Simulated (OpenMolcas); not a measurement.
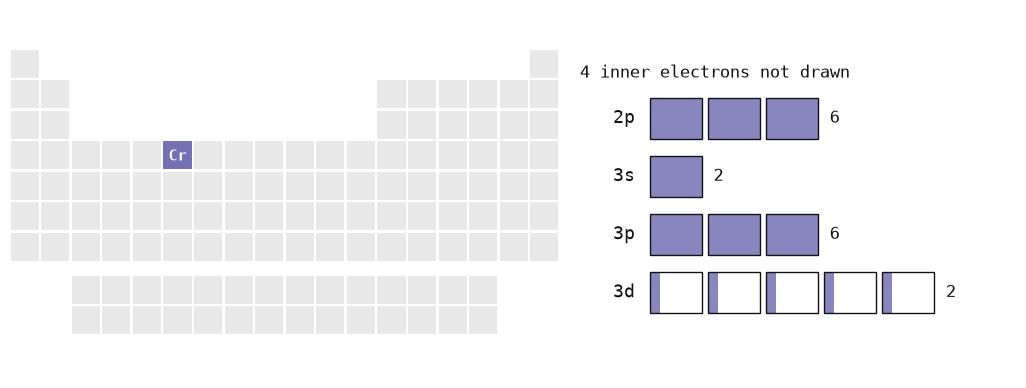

*Left, the place of chromium in the periodic table; right, the outer shells of the leading configuration of the lowest level: a box for each of the 2l + 1 orbitals, shaded by the share of the shell that is filled, with the electron count at the right.*

Run report: Cr⁴⁺, multiconfigurational calculation

Cr⁴⁺, among 6 point charges of −1 e at 1.99 Å, octahedron (Oh), whose field is part of the energies. Computed at this level: state-averaged CASSCF, active space 2 electrons in the shell 3d, basis ANO-RCC-VDZP, DKH2 scalar Hamiltonian, spin-orbit coupling by RASSI with atomic mean-field integrals (OpenMolcas).

**The input**
```
&GATEWAY
Coord
1

Cr 0.0 0.0 0.0
Basis=ANO-RCC-VDZP
Group=XYZ
NoMove
AngMom=0.0 0.0 0.0
AMFI
XField
3 Angstrom 0
1.990000 0.000000 0.000000 -1.000000
0.000000 1.990000 0.000000 -1.000000
0.000000 0.000000 1.990000 -1.000000
&SEWARD
&RASSCF
FileOrb=start.orb
Symmetry=1
Spin=3
nActEl=2 0 0
Inactive=3 6
Ras2=5 0
CIRoot=10 10 1
SDav=10
CIMx=300
Iter=120 100
PrWF=0.3
OrbListing=Nothing
MaxOrb=0
>>> COPY $Project.JobIph JOB001
&RASSCF
FileOrb=start.orb
Symmetry=1
Spin=1
nActEl=2 0 0
Inactive=3 6
Ras2=5 0
CIRoot=15 15 1
SDav=15
CIMx=300
Iter=120 100
PrWF=0.3
OrbListing=Nothing
MaxOrb=0
>>> COPY $Project.JobIph JOB002
&RASSI
NrOfJobIphs=2 10 15
1 2 3 4 5 6 7 8 9 10
1 2 3 4 5 6 7 8 9 10 11 12 13 14 15
IphNames
JOB001
JOB002
EJob
SpinOrbit
DIPRint=1.0
SOCoupling=1000.0
Subsets=2
Property=9
'ANGMOM' 1 'ANGMOM' 2 'ANGMOM' 3 'MLTPL  1' 1 'MLTPL  1' 2 'MLTPL  1' 3
'AMFI' 1 'AMFI' 2 'AMFI' 3
SOProperty=3
'ANGMOM' 1 'ANGMOM' 2 'ANGMOM' 3
```

The file start.orb holds starting orbitals from an earlier step. A driver script formed the levels outside the program, from RASSI's spin-orbit matrix and the active-space energies, averaged over the components of each term or state.

Hardware: 1 CPU thread, shared host.

Launched with:
```bash
OMP_NUM_THREADS=1 MOLCAS_MEM=1689 MOLCAS_PROJECT=a pymolcas a.inp > a.log  # once for each step of the input, in one work folder
```

**Output (extracts)**
```
--- SEWARD ---
Basis set label: CR.ANO-RCC...5S4P2D1F.

      Electronic valence basis set:
      ------------------
      Associated Effective Charge  24.000000 au
      Associated Actual Charge     24.000000 au
      Nuclear Model: Point charge

      Shell  nPrim  nBasis  Cartesian Spherical Contaminant
         s      21       5        X
         p      15       4        X
         d      10       2                 X
         f       6       1                 X
                  Relativistic Douglas-Kroll-Hess integrals:
                    - DKH order of Hamiltonian: 2
                    - DKH order of Properties : 0
                  Atomic mean-field integrals
--- RASSCF ---
Wave function specifications:
      -----------------------------

      Number of closed shell electrons          18
      Number of electrons in active shells       2
      Max number of holes in RAS1 space          0
      Max nr of electrons in RAS3 space          0
      Number of inactive orbitals                9
      Number of active orbitals                  5
      Number of secondary orbitals              20
      Spin quantum number                      1.0
      State symmetry                             1
Orbital specifications:
      -----------------------

      Symmetry species                           1   2
                                                ag  au
      Frozen orbitals                            0   0
      Inactive orbitals                          3   6
      Active orbitals                            5   0
      RAS1 orbitals                              0   0
      RAS2 orbitals                              5   0
      RAS3 orbitals                              0   0
      Secondary orbitals                         7  13
      Deleted orbitals                           0   0
      Number of basis functions                 15  19
      Number of CSFs                            10
      Number of root(s) required                10
      Iter CI   SX   CI       RASSCF       Energy    max ROT     max BLB   max BLB  Level Ln srch  Step   QN
          iter iter root      energy       change     param      element    value   shift minimum  type update
 Nr of preliminary CI iterations:   1
      Total energies have been shifted. Add                -1000.00 au
        1   1    6    0   -51.90543975    0.00E+00  -2.92E-01*   5  11 2 -5.93E-01*  0.00   0.00    SX    NO
        2   1    5    0   -52.34225393   -4.37E-01* -3.25E-02    6  12 2  1.77E-01*  0.00   0.00    SX    NO
        3   1    5    0   -52.35347157   -1.12E-02*  2.53E-02    6  12 2 -3.00E-02*  0.00   0.00    SX    NO
        4   1    4    0   -52.35459769   -1.13E-03* -1.03E-02    4  10 2  1.52E-02*  0.00   0.00    SX    NO
        5   1    4    0   -52.35479274   -1.95E-04* -3.16E-03    6  12 2 -6.33E-03*  0.00   0.70    QN   YES
        6   1    3    0   -52.35483930   -4.66E-05* -6.97E-05    5  11 2 -8.29E-05   0.00   1.02    QN   YES
        7   1    2    0   -52.35483932   -1.69E-08*  3.14E-07    3  10 1  3.22E-06   0.00   1.00    QN   YES
        8   1    2    0   -52.35483932   -2.50E-12  -4.04E-08    3  10 1  3.61E-07   0.00   2.50    QN   YES
      Convergence after  8 iterations
        9   1    2    0   -52.35483932   -4.55E-13  -4.04E-08    2  10 1 -1.38E-08   0.00   2.50    QN   YES
      Natural orbitals and occupation numbers for root  1
      sym 1:   0.924691   0.924691  -0.000000   0.075309   0.075309
      Natural orbitals and occupation numbers for root  2
      sym 1:   0.067961   0.932039  -0.000000   0.932039   0.067961
      Natural orbitals and occupation numbers for root  3
      sym 1:   0.959039   0.040961   0.040961   0.959039   0.000000
::    RASSCF root number  1 Total energy:  -1052.38559317
::    RASSCF root number  2 Total energy:  -1052.38559317
::    RASSCF root number  3 Total energy:  -1052.38559317
::    RASSCF root number  4 Total energy:  -1052.37947726
::    RASSCF root number  5 Total energy:  -1052.37947726
::    RASSCF root number  6 Total energy:  -1052.37947726
::    RASSCF root number  7 Total energy:  -1052.37192884
::    RASSCF root number  8 Total energy:  -1052.29375102
::    RASSCF root number  9 Total energy:  -1052.29375102
::    RASSCF root number 10 Total energy:  -1052.29375102
--- RASSCF ---
Wave function specifications:
      -----------------------------

      Number of closed shell electrons          18
      Number of electrons in active shells       2
      Max number of holes in RAS1 space          0
      Max nr of electrons in RAS3 space          0
      Number of inactive orbitals                9
      Number of active orbitals                  5
      Number of secondary orbitals              20
      Spin quantum number                      0.0
      State symmetry                             1
Orbital specifications:
      -----------------------

      Symmetry species                           1   2
                                                ag  au
      Frozen orbitals                            0   0
      Inactive orbitals                          3   6
      Active orbitals                            5   0
      RAS1 orbitals                              0   0
      RAS2 orbitals                              5   0
      RAS3 orbitals                              0   0
      Secondary orbitals                         7  13
      Deleted orbitals                           0   0
      Number of basis functions                 15  19
      Number of CSFs                            15
      Number of root(s) required                15
      Iter CI   SX   CI       RASSCF       Energy    max ROT     max BLB   max BLB  Level Ln srch  Step   QN
          iter iter root      energy       change     param      element    value   shift minimum  type update
 Nr of preliminary CI iterations:   1
      Total energies have been shifted. Add                -1000.00 au
        1   1    3    0   -52.26980366    0.00E+00   1.49E-02    7  14 1 -7.23E-03*  0.00   0.00    SX    NO
        2   1    4    0   -52.27034340   -5.40E-04* -4.25E-03    5  10 2 -8.60E-03*  0.00   0.00    SX    NO
        3   1    4    0   -52.27039825   -5.48E-05* -1.89E-03    5  10 2  3.29E-03*  0.00   0.00    SX    NO
        4   1    4    0   -52.27040779   -9.55E-06* -7.97E-04    5  10 2 -1.40E-03*  0.00   0.00    SX    NO
        5   1    4    0   -52.27040950   -1.71E-06* -2.36E-04    5  10 2  5.92E-04*  0.00   0.70    QN   YES
        6   1    2    0   -52.27040987   -3.70E-07*  1.57E-07    5  10 2  7.39E-07   0.00   1.00    QN   YES
        7   1    1    0   -52.27040987   -4.55E-13  -1.16E-10    3  10 1 -3.25E-08   0.00   1.00    QN   YES
      Convergence after  7 iterations
        8   1    1    0   -52.27040987    4.55E-13  -1.16E-10    3  10 1 -3.22E-08   0.00   1.00    QN   YES
      Natural orbitals and occupation numbers for root  1
      sym 1:   0.315803   0.481275   0.005811   0.641502   0.555609
      Natural orbitals and occupation numbers for root  2
      sym 1:   0.410150   0.569867   0.584857   0.000086   0.435040
      Natural orbitals and occupation numbers for root  3
      sym 1:   0.424367   0.582856   0.392062   0.000190   0.600524
::    RASSCF root number  1 Total energy:  -1052.31040853
::    RASSCF root number  2 Total energy:  -1052.31040853
::    RASSCF root number  3 Total energy:  -1052.31040853
::    RASSCF root number  4 Total energy:  -1052.30705658
::    RASSCF root number  5 Total energy:  -1052.30705658
::    RASSCF root number  6 Total energy:  -1052.27071645
::    RASSCF root number  7 Total energy:  -1052.27071645
::    RASSCF root number  8 Total energy:  -1052.27071645
::    RASSCF root number  9 Total energy:  -1052.26642331
::    RASSCF root number 10 Total energy:  -1052.26642331
::    RASSCF root number 11 Total energy:  -1052.26642331
::    RASSCF root number 12 Total energy:  -1052.26593834
::    RASSCF root number 13 Total energy:  -1052.26593834
::    RASSCF root number 14 Total energy:  -1052.26519726
::    RASSCF root number 15 Total energy:  -1052.10231614
--- RASSI ---
SPIN-FREE ENERGIES:
  (Shifted by EMIN (a.u.) =      -1052.3855931703)

 SF State       Relative EMIN(au)   Rel lowest level(eV)    D:o, cm**(-1)      L_eff

     1             0.0000000000        0.0000000000              0.0000         3.0
     2             0.0000000000        0.0000000000              0.0000         3.0
     3             0.0000000000        0.0000000000              0.0000         3.0
     4             0.0061159059        0.1664222772           1342.2862         3.0
     5             0.0061159059        0.1664222772           1342.2862         3.0
     6             0.0061159059        0.1664222772           1342.2862         3.0
     7             0.0136643332        0.3718254492           2998.9745         3.0
    11             0.0751846418        2.0458783291          16501.1216         2.0
    12             0.0751846418        2.0458783291          16501.1216         2.0
    13             0.0751846418        2.0458783291          16501.1216         2.0
    14             0.0785365889        2.1370894547          17236.7889         2.1
    15             0.0785365889        2.1370894547          17236.7889         2.1
    10             0.0918421455        2.4991520937          20157.0210         1.0
     8             0.0918421455        2.4991520937          20157.0210         1.0
     9             0.0918421455        2.4991520937          20157.0210         1.0
    16             0.1148767207        3.1259548163          25212.5259         4.0
    17             0.1148767207        3.1259548163          25212.5259         4.0
    18             0.1148767207        3.1259548163          25212.5259         4.0
    19             0.1191698639        3.2427771941          26154.7619         4.0
    20             0.1191698639        3.2427771941          26154.7619         4.0
    21             0.1191698639        3.2427771941          26154.7619         4.0
    22             0.1196548352        3.2559739360          26261.2008         3.9
    23             0.1196548352        3.2559739360          26261.2008         3.9
    24             0.1203959130        3.2761396897          26423.8486         4.0
    25             0.2832770284        7.7083606343          62172.1214         0.1
     Dipole printing threshold changed to   1.00000000E+00
Eigenvalues of complex Hamiltonian:
   -----------------------------------
  (Shifted by EMIN (a.u.) =      -1052.3855931703)

 SO State       Relative EMIN(au)   Rel lowest level(eV)    D:o, cm**(-1)     J-value

     1            -0.0020146814        0.0000000000              0.0000         2.0
     2            -0.0020146814        0.0000000000              0.0000         1.5
     3            -0.0015196771        0.0134697547            108.6409         2.1
     4            -0.0015196771        0.0134697547            108.6409         2.1
     5            -0.0015196771        0.0134697547            108.6409         1.9
     6             0.0007573232        0.0754300899            608.3847         2.8
     7             0.0007573232        0.0754300899            608.3847         2.7
     8             0.0007573232        0.0754300899            608.3847         2.7
     9             0.0022924509        0.1172030410            945.3063         3.2
    10             0.0053467369        0.2003143962           1615.6446         2.4
    11             0.0054393291        0.2028339593           1635.9662         2.3
    12             0.0054393291        0.2028339593           1635.9662         2.4
    13             0.0054393291        0.2028339593           1635.9662         2.4
    14             0.0068788879        0.2420063495           1951.9128         3.2
    15             0.0068788879        0.2420063495           1951.9128         2.2
    16             0.0068788879        0.2420063495           1951.9128         3.2
    17             0.0072711986        0.2526816673           2038.0151         2.8
    18             0.0072711986        0.2526816673           2038.0151         3.3
    19             0.0142160187        0.4416598511           3562.2269         2.8
    20             0.0142160187        0.4416598511           3562.2269         3.1
    21             0.0142160187        0.4416598511           3562.2269         2.8
    22             0.0749984694        2.0956345924          16902.4329         1.8
    23             0.0749984694        2.0956345924          16902.4329         1.1
    24             0.0749984694        2.0956345924          16902.4329         1.8
    25             0.0782491818        2.1840909827          17615.8818         1.5
    26             0.0782491818        2.1840909827          17615.8818         1.8
    27             0.0902253546        2.5099792488          20244.3479         0.0
    28             0.0910705045        2.5329769468          20429.8369         0.7
    29             0.0910705045        2.5329769468          20429.8369         1.0
    30             0.0910705045        2.5329769468          20429.8369         0.6
    31             0.0928784396        2.5821733683          20826.6328         1.1
    32             0.0928784396        2.5821733683          20826.6328         1.8
    33             0.0928784396        2.5821733683          20826.6328         1.8
    34             0.0929599506        2.5843913957          20844.5224         1.3
    35             0.0929599506        2.5843913957          20844.5224         1.8
    36             0.1149019983        3.1814649313          25660.2452         3.2
    37             0.1149019983        3.1814649313          25660.2452         3.1
    38             0.1149019983        3.1814649313          25660.2452         3.2
    39             0.1191903686        3.2981574327          26601.4337         1.7
    40             0.1191903686        3.2981574327          26601.4337         3.7
    41             0.1191903686        3.2981574327          26601.4337         3.8
Weights of the five most important spin-orbit-free states for each spin-orbit state.

 SO State  Total energy (au)           Spin-free states, spin, and weights
 -------------------------------------------------------------------------------------------------------
    1        -0.002015       2 1.0  0.4528    3 1.0  0.2372    1 1.0  0.2224    5 1.0  0.0396    6 1.0  0.0388
    2        -0.002015       1 1.0  0.3859    3 1.0  0.3710    2 1.0  0.1554    4 1.0  0.0494    6 1.0  0.0191
    3        -0.001520       2 1.0  0.5175    3 1.0  0.4070    1 1.0  0.0271    5 1.0  0.0225    4 1.0  0.0203
    4        -0.001520       1 1.0  0.4714    2 1.0  0.3330    3 1.0  0.1471    6 1.0  0.0222    4 1.0  0.0199
    5        -0.001520       1 1.0  0.4531    3 1.0  0.3975    2 1.0  0.1011    6 1.0  0.0205    5 1.0  0.0196
    6         0.000757       3 1.0  0.4679    2 1.0  0.4108    1 1.0  0.0581    5 1.0  0.0309    4 1.0  0.0271
    7         0.000757       3 1.0  0.4451    1 1.0  0.4157    2 1.0  0.0760    6 1.0  0.0256    5 1.0  0.0215
    8         0.000757       1 1.0  0.4630    2 1.0  0.4500    6 1.0  0.0324    3 1.0  0.0238    4 1.0  0.0200
    9         0.002292       3 1.0  0.3333    2 1.0  0.3333    1 1.0  0.3333   24 0.0  0.0002    9 1.0  0.0000
   10         0.005347       4 1.0  0.3333    5 1.0  0.3333    6 1.0  0.3333    7 1.0  0.0000    3 1.0  0.0000
   11         0.005439       6 1.0  0.4426    5 1.0  0.4364    7 1.0  0.0642    1 1.0  0.0226    3 1.0  0.0188
   12         0.005439       4 1.0  0.4368    6 1.0  0.3754    5 1.0  0.0755    7 1.0  0.0642    1 1.0  0.0202
```

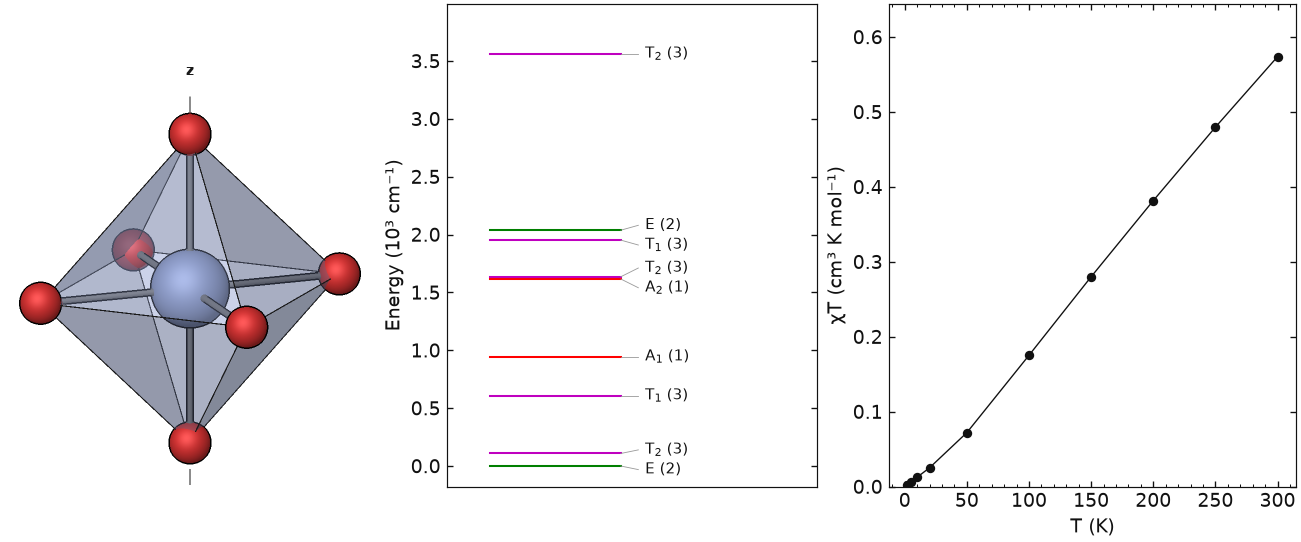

*Cr⁴⁺ (3d²) among 6 point charges of −1 e at 1.99 Å, arranged as: octahedron (Oh), with its levels and susceptibility. Labels give the representation in O, Td, D4 or D3 as the site allows (double group for half-integer spin) where it could be assigned and, in brackets, the degeneracy; spin-free states, where drawn, share the zero of the spin-orbit levels. Powder susceptibility by Van Vleck's formula.*

The ground level is E, doubly degenerate, 100 % from states of spin multiplicity 3. Its principal g values are all close to zero. The next level lies at 109 cm⁻¹ (T₂). χT is close to 0 cm³ K mol⁻¹ at 2 K and 0.574 at 300 K, an effective moment of 2.14 μB.

**Summary**

- outcome: converged
- energy of the lowest spin-free term: −1052.38559 hartree
- energy of the lowest spin-orbit level: −1052.38761 hartree
- largest spread among components of a term: 0.0 cm⁻¹
- wall time: 5.4 s

**Notes**

Without dynamic correlation the splittings between terms come out too large, often by 20 to 50 %. To bear in mind: point charges lack covalency, field too small at true ligand charges.
